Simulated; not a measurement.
# The cluster O3: single points with varied inputs

How do the results and run time of the cluster O3 respond when the settings are drawn wide?

The runs use an electronic-structure code, Gaussian basis; the settings change from run to run.

### 1 The geometry

An earlier PBE-D4 in a triple-zeta def2 set relaxation fixed the geometry.

3 atoms, charge 0, spin multiplicity 1.

Atoms are counted from 1 here; the program's logs count them from 0.

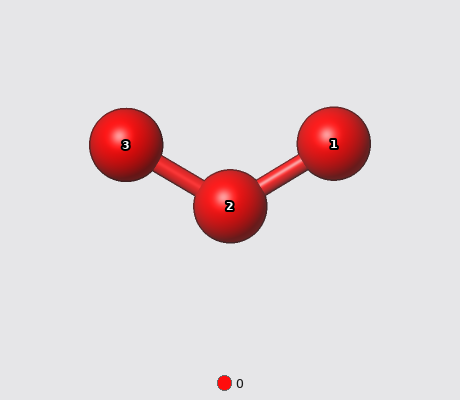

The structure; oxygen red; atoms are numbered from 1 in the order of the file.

### 2 SVWN5/ANO-RCC-VTZP

Options: unrestricted orbitals, atoms shaken by 0.15 Å, finite nuclei, the search for lower states set to full.

Input file in.yaml:

```yaml
crystal:
  periodic: [false, false, false]
  atoms:
    - {symbol: O, position_ang: [0.650600, -0.544634, 0.415106]}
    - {symbol: O, position_ang: [-0.145125, 0.030252, 0.214775]}
    - {symbol: O, position_ang: [-0.949267, 0.824455, -0.676919]}
basis:
  gaussian: {orbitals: ANO-RCC-VTZP, nuclear_model: gaussian}
magnetization: {spin_polarized: true, initial_magnetization: 0}
hamiltonian: {xc: {name: SVWN5}}
scf: {lower_state_search: full}
output: {forces: true}
```

Started as:

```sh
dft run in.yaml --threads 2 --pin off --events-out ev --progress --plain --max-ram 4352MiB
```

The log of the run:

```text
Functional definition: SVWN5
  name "SVWN5"
  cite "Dirac, Proc. Camb. Phil. Soc. 26, 376 (1930) doi:10.1017/S0305004100016108"
  cite "Slater, Phys. Rev. 81, 385 (1951) doi:10.1103/PhysRev.81.385"
  cite "Vosko, Wilk & Nusair, Can. J. Phys. 58, 1200 (1980) doi:10.1139/p80-159"
  exchange = slater_x
  correlation = vwn5_c
636 factors; their error is unknown
mean field evaluation 1: about -6086.7446 eV, gradient 4.5e1 eV
mean field evaluation 2: about -5971.7227 eV, gradient 1.4e2 eV
mean field evaluation 4: about -6091.6855 eV, gradient 2.7e1 eV
mean field evaluation 8: about -6094.1871 eV, gradient 6.0e-1 eV
mean field evaluation 16: about -6094.1647 eV, gradient 2.0e-4 eV
mean field evaluation 32: about -6094.1748 eV, gradient 1.2e-5 eV
mean field evaluation 64: about -6093.6134 eV, gradient 1.1e0 eV
mean field evaluation 96: about -6057.6824 eV, gradient 6.2e1 eV
mean field -6094.17479476 eV, -223.9567929276 hartree, gradient 1.2e-5 eV, S^2 0.201068; 13 other end points of the search recorded, 0 dependent functions left out
the calculation of the forces begins
reference -6094.17484330 eV, -223.9567947113 hartree; 12, 12 occupied and 78, 78 virtual orbitals, 636 factors
Total energy: -6094.17484330 eV, -223.9567947113 hartree
Relativity: scalar
Atom 0 at     0.650600    -0.544634     0.415106 Å, force    25.919973   -17.064218     1.153050 eV/Å
Atom 1 at    -0.145125     0.030252     0.214775 Å, force   -27.922144    17.396902     1.943094 eV/Å
Atom 2 at    -0.949267     0.824455    -0.676919 Å, force     2.002171    -0.332684    -3.096144 eV/Å
Dipole moment:     0.282258    -0.256487     0.240964 e Å
```

Wall time 2.5 s (2 threads of Intel Xeon 6975P-C, shared host).

Largest force 32.956 eV/Å, dipole 2.17 D, ⟨S²⟩ 0.201. The spin excess of 0.20 shows a contaminated determinant.

### 3 PBEsol/6-31G

Options: charge -1, multiplicity 2, D3(BJ) with three-body dispersion, relativity set to scalar.

Input file in.yaml:

```yaml
crystal:
  periodic: [false, false, false]
  atoms:
    - {symbol: O, position_ang: [0.945504, -0.490708, 0.327845]}
    - {symbol: O, position_ang: [-0.238012, -0.022259, 0.363949]}
    - {symbol: O, position_ang: [-0.707492, 0.512977, -0.691784]}
basis:
  gaussian: {orbitals: 6-31G}
total_charge: -1
magnetization: {spin_polarized: true, initial_magnetization: 1}
hamiltonian: {xc: {name: PBEsol}, dispersion: d3bjatm, pseudopotentials: {relativity: scalar}}
scf: {omitted_lower_state_checks: [starts]}
```

Same command.

The log of the run:

```text
Functional definition: PBEsol
  name "PBEsol"
  cite "Perdew et al., Phys. Rev. Lett. 100, 136406 (2008) doi:10.1103/PhysRevLett.100.136406"
  cite "Perdew, Burke & Ernzerhof, Phys. Rev. Lett. 77, 3865 (1996) doi:10.1103/PhysRevLett.77.3865"
  parent pbesol
  exchange = pbesol_x
  correlation = pbesol_c
these checks for a lower state are left out or cut short: starts
303 factors; their error is unknown
mean field evaluation 1: about -6106.5864 eV, gradient 3.5e1 eV
mean field evaluation 2: about -6088.1661 eV, gradient 8.1e1 eV
mean field evaluation 4: about -6111.3841 eV, gradient 1.7e0 eV
mean field evaluation 8: about -6111.3951 eV, gradient 9.5e-3 eV
mean field evaluation 16: about -6111.3588 eV, gradient 8.3e-6 eV
a density is far from that of the atoms, so the factors are made again for it
263 factors; integrals over basis functions are off by at most 5.3e-5 eV
mean field -6111.35714307 eV, -224.5882325811 hartree, gradient 4.7e-5 eV, S^2 0.750835; 0 other end points of the search recorded, 0 dependent functions left out
reference -6111.35714955 eV, -224.5882328193 hartree; 13, 12 occupied and 14, 15 virtual orbitals, 263 factors
Total energy: -6111.36327167 eV, -224.5884578031 hartree
Relativity: scalar
Checks for a lower state left out: starts
```

Run time: 0.35 s. Hardware: 2 threads of Intel Xeon 6975P-C, shared host.

⟨S²⟩ 0.751.

### 4 SPW92/STO-3G

Input file in.yaml:

```yaml
crystal:
  periodic: [false, false, false]
  atoms:
    - {symbol: O, position_ang: [0.945504, -0.490708, 0.327845]}
    - {symbol: O, position_ang: [-0.238012, -0.022259, 0.363949]}
    - {symbol: O, position_ang: [-0.707492, 0.512977, -0.691784]}
basis:
  gaussian: {orbitals: STO-3G}
hamiltonian: {xc: {name: SPW92}}
scf: {omitted_lower_state_checks: [starts]}
```

The command is unchanged.

The log of the run:

```text
Functional definition: SPW92
  name "SPW92"
  cite "Dirac, Proc. Camb. Phil. Soc. 26, 376 (1930) doi:10.1017/S0305004100016108"
  cite "Slater, Phys. Rev. 81, 385 (1951) doi:10.1103/PhysRev.81.385"
  cite "Perdew & Wang, Phys. Rev. B 45, 13244 (1992) doi:10.1103/PhysRevB.45.13244"
  exchange = slater_x
  correlation = pw_c
these checks for a lower state are left out or cut short: starts
221 factors; integrals over basis functions are off by at most 2.8e-5 eV
mean field evaluation 1: about -6000.6466 eV, gradient 5.1e1 eV
mean field evaluation 2: about -5987.7202 eV, gradient 7.7e1 eV
mean field evaluation 4: about -6006.8419 eV, gradient 1.1e0 eV
mean field evaluation 8: about -6006.8048 eV, gradient 2.6e-1 eV
mean field -6006.80500684 eV, -220.7460124428 hartree, gradient 1.6e-5 eV, S^2 0.000000; 0 other end points of the search recorded, 0 dependent functions left out
reference -6006.80501053 eV, -220.7460125784 hartree; 12, 12 occupied and 3, 3 virtual orbitals, 221 factors
Total energy: -6006.80501053 eV, -220.7460125784 hartree
Checks for a lower state left out: starts
```

It took 0.1 s on 2 threads of Intel Xeon 6975P-C, shared host.

### 5 SVWN5/x2c-TZVPPall

Set apart from the defaults: unrestricted orbitals, atoms shaken by 0.08 Å.

Input file in.yaml:

```yaml
crystal:
  periodic: [false, false, false]
  atoms:
    - {symbol: O, position_ang: [0.887670, -0.577353, 0.185322]}
    - {symbol: O, position_ang: [-0.347097, -0.212762, 0.246894]}
    - {symbol: O, position_ang: [-0.754427, 0.457234, -0.522055]}
basis:
  gaussian: {orbitals: x2c-TZVPPall}
magnetization: {spin_polarized: true, initial_magnetization: 0}
hamiltonian: {xc: {name: SVWN5}}
scf: {omitted_lower_state_checks: [starts]}
output: {forces: true}
```

Same command.

The log of the run:

```text
Functional definition: SVWN5
  name "SVWN5"
  cite "Dirac, Proc. Camb. Phil. Soc. 26, 376 (1930) doi:10.1017/S0305004100016108"
  cite "Slater, Phys. Rev. 81, 385 (1951) doi:10.1103/PhysRev.81.385"
  cite "Vosko, Wilk & Nusair, Can. J. Phys. 58, 1200 (1980) doi:10.1139/p80-159"
  exchange = slater_x
  correlation = vwn5_c
these checks for a lower state are left out or cut short: starts
453 factors; their error is unknown
mean field evaluation 1: about -6093.6421 eV, gradient 3.7e1 eV
mean field evaluation 2: about -6052.9880 eV, gradient 1.0e2 eV
mean field evaluation 4: about -6097.3376 eV, gradient 1.2e1 eV
mean field evaluation 8: about -6097.7741 eV, gradient 1.2e-1 eV
mean field evaluation 16: about -6097.7693 eV, gradient 4.4e-4 eV
mean field -6097.76933343 eV, -224.0888897869 hartree, gradient 7.6e-6 eV, S^2 0.000000; 0 other end points of the search recorded, 0 dependent functions left out
the calculation of the forces begins
reference -6097.76934926 eV, -224.0888903687 hartree; 12, 12 occupied and 81, 81 virtual orbitals, 453 factors
Total energy: -6097.76934926 eV, -224.0888903687 hartree
Relativity: scalar
Atom 0 at     0.887670    -0.577353     0.185322 Å, force     0.568095    -0.168234    -0.027622 eV/Å
Atom 1 at    -0.347097    -0.212762     0.246894 Å, force     4.071059    -7.460977     8.783176 eV/Å
Atom 2 at    -0.754427     0.457234    -0.522055 Å, force    -4.639154     7.629212    -8.755555 eV/Å
Dipole moment:    -0.224126     0.044993     0.041592 e Å
Checks for a lower state left out: starts
```

Wall time 0.45 s (2 threads of Intel Xeon 6975P-C, shared host).

Largest force 12.505 eV/Å, dipole 1.12 D, ⟨S²⟩ 0.000.

### 6 r2SCAN0/6-31G*

Options: atoms shaken by 0.15 Å.

Input file in.yaml:

```yaml
crystal:
  periodic: [false, false, false]
  atoms:
    - {symbol: O, position_ang: [0.848983, -0.307135, 0.140962]}
    - {symbol: O, position_ang: [-0.287923, 0.181732, 0.529717]}
    - {symbol: O, position_ang: [-0.581138, 0.367887, -0.855378]}
basis:
  gaussian: {orbitals: "6-31G*"}
hamiltonian: {xc: {name: r2SCAN0}}
output: {forces: true}
```

Same command.

The log of the run:

```text
Functional definition: r2SCAN0
  name "r2SCAN0"
  cite "Bursch, Neugebauer, Ehlert & Grimme, J. Chem. Phys. 156, 134105 (2022) doi:10.1063/5.0086040"
  cite "Furness, Kaplan, Ning, Perdew & Sun, J. Phys. Chem. Lett. 11, 8208 (2020) doi:10.1021/acs.jpclett.0c02405"
  cite "Furness, Kaplan, Ning, Perdew & Sun, J. Phys. Chem. Lett. 11, 9248 (2020) doi:10.1021/acs.jpclett.0c03077"
  parent r2scan
  parameter a = 0.25
  parameter k0 = 0.174
  parameter k1 = 0.065
  parameter a1 = 4.9479
  exchange = (1 - a)*r2scan_x(k0 = k0, k1 = k1, a1 = a1) + a*exact_x
  correlation = r2scan_c
383 factors; integrals over basis functions are off by at most 1.3e-3 eV
mean field evaluation 1: about -6119.4254 eV, gradient 6.3e1 eV
mean field evaluation 2: about -6076.7002 eV, gradient 1.5e2 eV
mean field evaluation 4: about -6121.1830 eV, gradient 5.0e1 eV
mean field evaluation 8: about -6126.3888 eV, gradient 2.8e-1 eV
mean field evaluation 16: about -6126.3890 eV, gradient 1.8e-4 eV
mean field evaluation 32: about -6124.5103 eV, gradient 2.0e1 eV
mean field -6126.60851685 eV, -225.1487102297 hartree, gradient 2.4e-5 eV, S^2 0.000000; 4 other end points of the search recorded, 0 dependent functions left out
the calculation of the forces begins
reference -6126.60851852 eV, -225.1487102912 hartree; 12, 12 occupied and 33, 33 virtual orbitals, 383 factors
Total energy: -6126.60851852 eV, -225.1487102912 hartree
Atom 0 at     0.848983    -0.307135     0.140962 Å, force     0.920579    -0.501300     2.292609 eV/Å
Atom 1 at    -0.287923     0.181732     0.529717 Å, force     0.739760    -0.143930    -4.559315 eV/Å
Atom 2 at    -0.581138     0.367887    -0.855378 Å, force    -1.660339     0.645230     2.266706 eV/Å
Dipole moment:    -0.030484     0.003705     0.159153 e Å
```

It took 1.1 s on 2 threads of Intel Xeon 6975P-C, shared host.

Largest force 4.621 eV/Å, dipole 0.78 D.

### 7 CAM-B3LYP/STO-3G

This run has multiplicity 3, finite nuclei, a point charge of 2.00 e beside it, D3(BJ) with three-body dispersion, relativity set to scalar, the search for lower states set to off.

Input file in.yaml:

```yaml
crystal:
  periodic: [false, false, false]
  atoms:
    - {symbol: O, position_ang: [0.945504, -0.490708, 0.327845]}
    - {symbol: O, position_ang: [-0.238012, -0.022259, 0.363949]}
    - {symbol: O, position_ang: [-0.707492, 0.512977, -0.691784]}
basis:
  gaussian: {orbitals: STO-3G, nuclear_model: gaussian, point_charges: [{charge: 2.00, position_ang: [3.462, 0.237, 0.948]}]}
magnetization: {spin_polarized: true, initial_magnetization: 2}
hamiltonian: {xc: {name: CAM-B3LYP}, dispersion: d3bjatm, pseudopotentials: {relativity: scalar}}
scf: {lower_state_search: off}
output: {forces: true}
```

Launched as before.

The log of the run:

```text
Functional definition: CAM-B3LYP
  name "CAM-B3LYP"
  cite "Yanai, Tew & Handy, Chem. Phys. Lett. 393, 51 (2004) doi:10.1016/j.cplett.2004.06.011"
  cite "Iikura, Tsuneda, Yanai & Hirao, J. Chem. Phys. 115, 3540 (2001) doi:10.1063/1.1383587"
  cite "Becke, Phys. Rev. A 38, 3098 (1988) doi:10.1103/PhysRevA.38.3098"
  cite "Lee, Yang & Parr, Phys. Rev. B 37, 785 (1988) doi:10.1103/PhysRevB.37.785"
  cite "Vosko, Wilk & Nusair, Can. J. Phys. 58, 1200 (1980) doi:10.1139/p80-159"
  parameter alpha = 0.19
  parameter beta = 0.46
  parameter omega = 0.33/bohr
  parameter ac = 0.81
  # Exact exchange under (alpha + beta erf(omega r))/r, Becke's under what is left of 1/r.
  exchange = (1 - alpha - beta)*b88_x + beta*b88_x_sr(omega) + alpha*exact_x + beta*exact_x_lr(omega)
  correlation = (1 - ac)*vwn5_c + ac*lyp_c
these checks for a lower state are left out or cut short: stability, starts, cluster_reference, orbital_swaps, neighbouring_geometries, increment
221 factors; integrals over basis functions are off by at most 1.9e-5 eV
66 factors; integrals over basis functions are off by at most 4.0e-7 eV
mean field evaluation 1: about -6044.7443 eV, gradient 2.8e1 eV
mean field evaluation 2: about -6012.8126 eV, gradient 7.5e1 eV
mean field evaluation 4: about -6050.5398 eV, gradient 5.5e0 eV
mean field evaluation 8: about -6050.8102 eV, gradient 1.6e-1 eV
mean field evaluation 16: about -6050.8331 eV, gradient 6.0e-2 eV
mean field evaluation 32: about -6050.8344 eV, gradient 7.3e-7 eV
mean field -6050.83439957 eV, -222.3640627814 hartree, gradient 7.5e-7 eV, S^2 2.002556; 0 other end points of the search recorded, 0 dependent functions left out
the calculation of the forces begins
reference -6050.83442741 eV, -222.3640638045 hartree; 13, 11 occupied and 2, 4 virtual orbitals, 221 factors
Total energy: -6050.84767921 eV, -222.3645507992 hartree
Relativity: scalar
Atom 0 at     0.945504    -0.490708     0.327845 Å, force     7.057794    -2.047231     0.041641 eV/Å
Atom 1 at    -0.238012    -0.022259     0.363949 Å, force    -2.676883    -1.644780     8.103027 eV/Å
Atom 2 at    -0.707492     0.512977    -0.691784 Å, force    -3.789208     4.011351    -8.031213 eV/Å
Dipole moment:    -0.348791     0.159339    -0.137593 e Å
Checks for a lower state left out: stability, starts, cluster_reference, orbital_swaps, neighbouring_geometries, increment
```

It took 0.3 s on 2 threads of Intel Xeon 6975P-C, shared host.

Largest force 9.744 eV/Å, dipole 1.96 D, ⟨S²⟩ 2.003.

### 8 revPBE/6-31G

Options: density fitting with cc-pVTZ-jkfit.

Input file in.yaml:

```yaml
crystal:
  periodic: [false, false, false]
  atoms:
    - {symbol: O, position_ang: [0.945504, -0.490708, 0.327845]}
    - {symbol: O, position_ang: [-0.238012, -0.022259, 0.363949]}
    - {symbol: O, position_ang: [-0.707492, 0.512977, -0.691784]}
basis:
  gaussian: {orbitals: 6-31G, fitting: {mean_field: cc-pVTZ-jkfit}}
hamiltonian: {xc: {name: revPBE}}
output: {forces: true}
```

Same command.

The log of the run:

```text
Functional definition: revPBE
  name "revPBE"
  cite "Zhang & Yang, Phys. Rev. Lett. 80, 890 (1998) doi:10.1103/PhysRevLett.80.890"
  cite "Perdew, Burke & Ernzerhof, Phys. Rev. Lett. 77, 3865 (1996) doi:10.1103/PhysRevLett.77.3865"
  parameter kappa = 1.245
  parameter beta = 0.06672455060314922
  exchange = pbe_x(kappa = kappa, mu = beta*pi^2/3)
  correlation = pbe_c(beta = beta)
237 factors; integrals over basis functions are off by at most 5.6e-3 eV
mean field evaluation 1: about -6126.0076 eV, gradient 5.1e1 eV
mean field evaluation 2: about -6103.7546 eV, gradient 1.2e2 eV
mean field evaluation 4: about -6130.5367 eV, gradient 2.4e0 eV
mean field evaluation 8: about -6130.5469 eV, gradient 5.4e-3 eV
mean field -6130.54692853 eV, -225.2934441896 hartree, gradient 6.0e-5 eV, S^2 0.000000; 0 other end points of the search recorded, 0 dependent functions left out
the calculation of the forces begins
reference -6130.54693880 eV, -225.2934445670 hartree; 12, 12 occupied and 15, 15 virtual orbitals, 237 factors
Total energy: -6130.54693880 eV, -225.2934445670 hartree
Atom 0 at     0.945504    -0.490708     0.327845 Å, force     3.449770    -1.418510     0.057231 eV/Å
Atom 1 at    -0.238012    -0.022259     0.363949 Å, force    -1.929890    -0.180509     2.951002 eV/Å
Atom 2 at    -0.707492     0.512977    -0.691784 Å, force    -1.519880     1.599019    -3.008232 eV/Å
Dipole moment:    -0.049620    -0.004641     0.075874 e Å
```

Wall time 0.15 s (2 threads of Intel Xeon 6975P-C, shared host).

Largest force 3.730 eV/Å, dipole 0.44 D.

### 9 PBE0/cc-pVTZ

Set apart from the defaults: charge -1, multiplicity 2, density fitting with cc-pVTZ-jkfit.

in.yaml, as its differences from that of step 8:

```diff
@@ -7,4 +7,7 @@
 basis:
-  gaussian: {orbitals: 6-31G, fitting: {mean_field: cc-pVTZ-jkfit}}
-hamiltonian: {xc: {name: revPBE}}
+  gaussian: {orbitals: cc-pVTZ, fitting: {mean_field: cc-pVTZ-jkfit}}
+total_charge: -1
+magnetization: {spin_polarized: true, initial_magnetization: 1}
+hamiltonian: {xc: {name: PBE0}}
+scf: {omitted_lower_state_checks: [starts]}
 output: {forces: true}
```

The command is unchanged.

The log of the run:

```text
Functional definition: PBE0
  name "PBE0"
  cite "Adamo & Barone, J. Chem. Phys. 110, 6158 (1999) doi:10.1063/1.478522"
  cite "Perdew, Burke & Ernzerhof, Phys. Rev. Lett. 77, 3865 (1996) doi:10.1103/PhysRevLett.77.3865"
  parent pbe
  parameter a = 0.25
  parameter kappa = 0.804
  parameter beta = 0.06672455060314922
  exchange = (1 - a)*pbe_x(kappa = kappa, mu = beta*pi^2/3) + a*exact_x
  correlation = pbe_c(beta = beta)
these checks for a lower state are left out or cut short: starts
237 factors; integrals over basis functions are off by at most 7.1e-1 eV
mean field evaluation 1: about -6126.9448 eV, gradient 3.8e1 eV
mean field evaluation 2: about -6118.2788 eV, gradient 6.9e1 eV
mean field evaluation 4: about -6131.5464 eV, gradient 2.4e0 eV
mean field evaluation 8: about -6131.5618 eV, gradient 1.1e-2 eV
mean field evaluation 16: about -6131.5618 eV, gradient 3.9e-5 eV
mean field -6131.56176049 eV, -225.3307385761 hartree, gradient 3.9e-5 eV, S^2 0.753830; 0 other end points of the search recorded, 0 dependent functions left out
the calculation of the forces begins
reference -6131.56176834 eV, -225.3307388647 hartree; 13, 12 occupied and 77, 78 virtual orbitals, 237 factors
Total energy: -6131.56176834 eV, -225.3307388647 hartree
Atom 0 at     0.945504    -0.490708     0.327845 Å, force     2.984315    -1.066286    -0.443034 eV/Å
Atom 1 at    -0.238012    -0.022259     0.363949 Å, force    -2.128549    -0.199091     3.254772 eV/Å
Atom 2 at    -0.707492     0.512977    -0.691784 Å, force    -0.855766     1.265377    -2.811737 eV/Å
Dipole moment:    -0.111733    -0.010451     0.170851 e Å
Checks for a lower state left out: starts
```

Wall time 0.5 s (2 threads of Intel Xeon 6975P-C, shared host).

Largest force 3.894 eV/Å, ⟨S²⟩ 0.754.

### 10 LC-wPBE/aug-cc-pVDZ

Set apart from the defaults: the search for lower states set to off.

Input file in.yaml:

```yaml
crystal:
  periodic: [false, false, false]
  atoms:
    - {symbol: O, position_ang: [0.945504, -0.490708, 0.327845]}
    - {symbol: O, position_ang: [-0.238012, -0.022259, 0.363949]}
    - {symbol: O, position_ang: [-0.707492, 0.512977, -0.691784]}
basis:
  gaussian: {orbitals: aug-cc-pVDZ}
hamiltonian: {xc: {name: LC-wPBE}}
scf: {lower_state_search: off}
output: {forces: true}
```

Same command.

The log of the run:

```text
Functional definition: LC-wPBE
  name "LC-wPBE"
  cite "Vydrov & Scuseria, J. Chem. Phys. 125, 234109 (2006) doi:10.1063/1.2409292"
  cite "Heyd & Scuseria, J. Chem. Phys. 120, 7274 (2004) doi:10.1063/1.1668634"
  cite "Ernzerhof & Perdew, J. Chem. Phys. 109, 3313 (1998) doi:10.1063/1.476928"
  cite "Perdew, Burke & Ernzerhof, Phys. Rev. Lett. 77, 3865 (1996) doi:10.1103/PhysRevLett.77.3865"
  parent pbe
  parameter omega = 0.4/bohr
  exchange = pbe_x_sr(omega) + exact_x_lr(omega)
  correlation = pbe_c
these checks for a lower state are left out or cut short: stability, starts, cluster_reference, orbital_swaps, neighbouring_geometries, increment
501 factors; their error is unknown
219 factors; integrals over basis functions are off by at most 1.1e-5 eV
mean field evaluation 1: about -6126.4673 eV, gradient 5.4e1 eV
mean field evaluation 2: about -6121.3638 eV, gradient 8.1e1 eV
mean field evaluation 4: about -6131.0069 eV, gradient 7.8e-1 eV
mean field evaluation 8: about -6130.9893 eV, gradient 1.1e-1 eV
mean field evaluation 16: about -6130.9893 eV, gradient 7.4e-6 eV
mean field -6130.98929377 eV, -225.3097008122 hartree, gradient 7.4e-6 eV, S^2 0.000000; 0 other end points of the search recorded, 0 dependent functions left out
the calculation of the forces begins
reference -6130.98929378 eV, -225.3097008125 hartree; 12, 12 occupied and 57, 57 virtual orbitals, 501 factors
Total energy: -6130.98929378 eV, -225.3097008125 hartree
Atom 0 at     0.945504    -0.490708     0.327845 Å, force    -2.404007     1.058251    -0.253482 eV/Å
Atom 1 at    -0.238012    -0.022259     0.363949 Å, force     1.145789     0.107170    -1.752031 eV/Å
Atom 2 at    -0.707492     0.512977    -0.691784 Å, force     1.258218    -1.165421     2.005513 eV/Å
Dipole moment:    -0.077508    -0.007250     0.118517 e Å
Checks for a lower state left out: stability, starts, cluster_reference, orbital_swaps, neighbouring_geometries, increment
```

It took 0.4 s on 2 threads of Intel Xeon 6975P-C, shared host.

Largest force 2.639 eV/Å, dipole 0.68 D.

(Continued in part 2 of 2.)
